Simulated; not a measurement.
# Infrared spectrum of Cu₃N from first principles

Cu₃N in the cubic space group Pm3̄m, a = 3.827 Å. Zone-centre modes computed with PBE by linear response (a plane-wave cutoff of 420 eV and 10 × 10 × 10 k-points), at the computed lattice constants. Each line is drawn with a width of 10 cm⁻¹, chosen for the plot; the lines are those of transverse modes, and the longitudinal ones of polar modes lie higher.

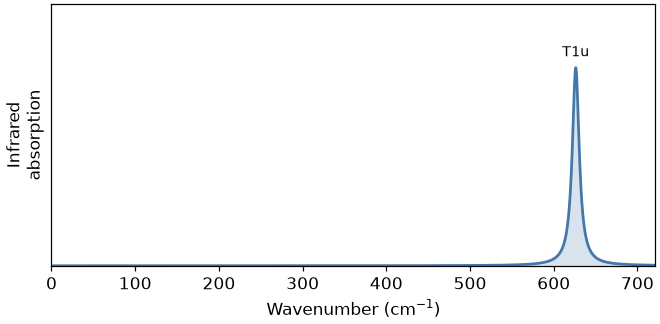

Of the 12 modes at the zone centre three are acoustic. The other 9 lie at three frequencies. Only the T1u mode at 626.3 cm⁻¹ shows in the infrared spectrum. The vibrations raise the dielectric constant from 13.23 (electrons alone) to 13.63. By the Lyddane–Sachs–Teller relation the longitudinal partner of the single infrared mode then lies at 636 cm⁻¹.

```
frequency (cm⁻¹)  modes  symmetry  infrared (strongest = 100)
            88.1      3       T2u                           0
           145.4      3       T1u                           0
           626.3      3       T1u                         100
```

Run time: 4.5 min on 2 threads of Arm Neoverse V2, shared host (DFPT phonons, PBE, Cu3N, 4 atoms, k-mesh 10×10×10, cutoff 420 eV).
